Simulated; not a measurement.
Single-point calculation, with input and output: BiPt

The run: single-point calculation of BiPt (P6₃/mmc, 4 atoms in the cell). Method and program: DFT, PBE, plane waves, PAW, no spin polarisation.

The structure derives from an entry of the Crystallography Open Database. Figures and captions count atoms from 1; the log counts them from 0 in places.

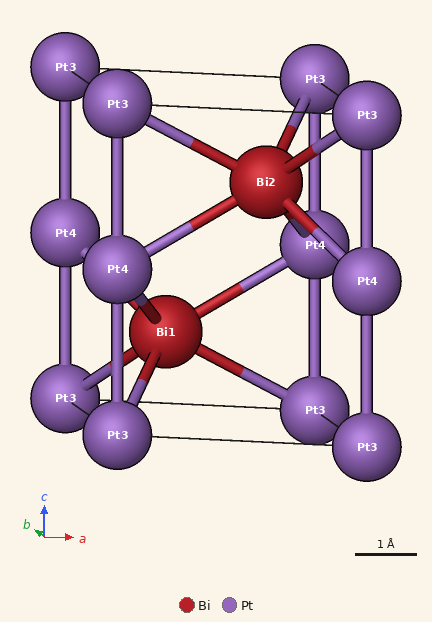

*The structure as given in the input (ball-and-stick view of the cell of the calculation, seen slightly off an axis; atoms are numbered from 1 in the order of the input). An atom can appear more than once, as a periodic image.*

Near neighbours in the periodic cell (some may lie outside the picture): Bi has 6 Pt at 2.84 Å; Pt has 6 Bi at 2.84 Å and 2 Pt at 2.74 Å.

Input
```yaml
crystal:
  lattice:
    - [4.314999682354, 0.0, 0.0]
    - [-2.157499841177, 3.73689934224, 0.0]
    - [0.0, 0.0, 5.489999385]
  atoms:
    - { symbol: Bi, position: [0.3333333333333, 0.6666666666667, 0.25] }
    - { symbol: Bi, position: [0.6666666666667, 0.3333333333333, 0.75] }
    - { symbol: Pt, position: [0.0, 0.0, 0.0] }
    - { symbol: Pt, position: [0.0, 0.0, 0.5] }
basis:
  ecutwfc: 420
  ecutrho_ratio: 4
kpoints:
  mp_grid: { grid: [10, 10, 6] }
hamiltonian:
  xc: pbe
scf:
  occupations: { method: gaussian, width: 0.05 }
  n_extra_bands: 4
output:
  forces: true
  stress: true
```

Run as:
```bash
dft run input.yaml --threads 4 --pin off --max-ram 9216MiB --backend cpu --events-out ev --progress --plain --runs-dir out
```

Log
```
scf.n_extra_bands = 4 over 33 filled bands (N_el = 66.0): the run solves 37 bands
Engine: dft, aarch64-unknown-linux-gnu
Pseudopotentials: kind: paw
Pseudopotential: Bi, paw, valence charge 15, recommended cutoff 420 eV (normal), Bi.paw
Pseudopotential: Pt, paw, valence charge 18, recommended cutoff 420 eV (normal), Pt.paw
Functional definition: PBE
  parameter kappa = 0.804
  parameter beta = 0.06672455060314922
  exchange = pbe_x(kappa = kappa, mu = beta*pi^2/3)
  correlation = pbe_c(beta = beta)
Crystal: 4 atoms, lattice volume = 88.525 Å³
Basis set: ecut = 420 eV, 1753 PW (Γ), exchange–correlation on 60×60×80 points (8 copies of the dense FFT grid, shifted against one another)
Bands: 37, of which v1, the nominal top of the filled ones, is band 33 counted from 1 (32 counted from 0)
Symmetry: 24 space group operations
Space group: P63/mmc (ITA 194), of the structure as read, at distance tolerance 4.5e-5 Å
k-points: 56 of 600
Non-local potential: Bi, projectors of the file, l = 0: 2, l = 1: 2, l = 2: 2, l = 3: 2
Non-local potential: Pt, projectors of the file, l = 0: 3, l = 1: 2, l = 2: 2, l = 3: 1
PAW form: soft (Blöchl's): semilocal exchange-correlation on the pseudo side does not see the compensation charge
PAW one-centre angular grid: Bi, 590 points (default); XC on 64 Gauss nodes
PAW one-centre angular grid: Pt, 590 points (default); XC on 64 Gauss nodes
Initial density: superposition of atomic densities (neutral atoms: chi_scale 0, normalization atom), corrected by the library's trained network
Initial wavefunctions: pseudopotential atomic-orbital guess
Functional: x = pbe(κ = 0.804, μ = 0.2195149727645171), c = pbe(β = 0.06672455060314922)
SCF iter   1: F=—  HF=-49840.059305 eV  |F-HF|=—  |Δ(HF+E_count)|=         —  Δρ=2.86e-3  dr2=4.96e-3  ethr=1.77e-3  ⟨swp⟩=6.2  Hψ=7714  notcnv=0
preconditioner: auto → LDOS  [insulator: Δε(μ)=0.092 eV  Ē_g=14.335 eV  σ=0.050 eV  W_gap=0.78  n_scr=22 (ndim 8)  ℏωp=27.9 eV  f_vac=0.017  D(μ)=1.26/eV (n_scr^D=2)  ε∞_Penn≈4.8  β→1.0]
SCF iter   2: F=—  HF=-49840.061244 eV  |F-HF|=—  |Δ(HF+E_count)|=   1.94e-3  Δρ=1.67e-3  dr2=3.53e-3  ethr=7.52e-6  ⟨swp⟩=2.5  Hψ=4496  notcnv=0  defer=12
SCF iter   3: F=—  HF=-49840.060443 eV  |F-HF|=—  |Δ(HF+E_count)|=   8.01e-4  Δρ=2.85e-4  dr2=5.65e-5  ethr=5.35e-6  ⟨swp⟩=2.0  Hψ=2760  notcnv=0  defer=12
SCF iter   4: F=—  HF=-49840.060450 eV  |F-HF|=—  |Δ(HF+E_count)|=   7.55e-6  Δρ=7.03e-5  dr2=3.18e-6  ethr=8.56e-8  ⟨swp⟩=2.0  Hψ=3892  notcnv=0  defer=12
SCF iter   5: F=—  HF=-49840.060451 eV  |F-HF|=—  |Δ(HF+E_count)|=   1.65e-7  Δρ=1.34e-5  dr2=1.02e-7  ethr=4.82e-9  ⟨swp⟩=2.0  Hψ=2786  notcnv=0  defer=12
SCF iter   6: F=-49840.060451 eV  HF=-49840.060451 eV  |F-HF|=9.46e-11  |Δ(HF+E_count)|=   4.05e-8  Δρ=1.57e-6  dr2=1.48e-9  ethr=1.52e-10  ⟨swp⟩=5.0  Hψ=7636  notcnv=0
SCF 1 converged in 6 iterations: F = -49840.060451 eV  dr2 = 1.48e-9
  greatest PAW one-centre occupation: 1.000 electrons in one spin orbital (limit 2), on the Pt atom at site 3 (counted from 0), in its partial waves of l = 0
SCF converged after 6 iterations
Free energy (F): -49840.060451 eV
Harris-Foulkes:  -49840.060451 eV  (|F-HF|=9.46e-11)
Internal energy: -49840.058729 eV  (E = F + TS)
E sigma→0 (E₀):  -49840.059590 eV
Entropy (-TS):   -0.001722 eV (-0.430 meV/atom)
Fermi energy:    16.332049 eV
--- Per-component energies (eV) ---
  E_band       = -540.751861
  E_kinetic    = 1889.527530
  E_local      = -6804.130149  (includes V_loc(G=0)·N_el)
  E_nonlocal   = 1523.658641
  E_hartree    = 2451.742548
  E_xc         = -828.565941
  E_vxc        = -897.686820  (∫ρ·V_xc dr)
  E_paw        = -40238.623104  (= ΣΔE_a)
  E_vpaw       = -1155.603648  (= ΣTr[D̂ρ^β])
  E_aug_tail   = -0.000479  (compensation charges beyond the density's cutoff)
  E_ewald      = -7833.667777
  E_smearing   = -0.001722  (= −TS)
  E_closure    = -0.000000  (closes the sum)
  Σ components = -49840.060451   (vs F -49840.060451, Δ=0.00e0)
--- Forces (eV/Å), atoms counted from 1 ---
  atom   1  Bi     0.00000000     0.00000000     0.00000000
  atom   2  Bi     0.00000000    -0.00000000     0.00000000
  atom   3  Pt     0.00000000    -0.00000000    -0.00000000
  atom   4  Pt     0.00000000    -0.00000000     0.00000000
  max |Σ_I F_I| component: 1.39e-17 eV/Å
--- Stress (GPa, compression-positive) ---
        8.454753       0.000000       0.000000
        0.000000       8.454753      -0.000000
        0.000000      -0.000000       7.784714
  P = ⅓ Tr σ = 8.2314 GPa (82.314 kbar)
```

Key numbers

```tsv
quantity	value
outcome	converged
space group (tolerance 0.01 Å)	P6₃/mmc (194)
electrons treated	66
free energy	−49840.0605 eV
Fermi energy	16.332 eV
pressure	8.23 GPa
largest force (length of the vector)	under 0.001 eV/Å
hardware	4 threads of Arm Neoverse V1, 24 GiB of memory available, shared host
wall time	3.8 s (CPU time 12 s)
peak memory	0.47 GiB
```

Notes

Settings chosen away from the usual ones: scf.n_extra_bands = 4. Spin–orbit coupling is left out, which matters for Bi and Pt. The cell is under a pressure of 8.2 GPa at this level, so it is not at its equilibrium volume.
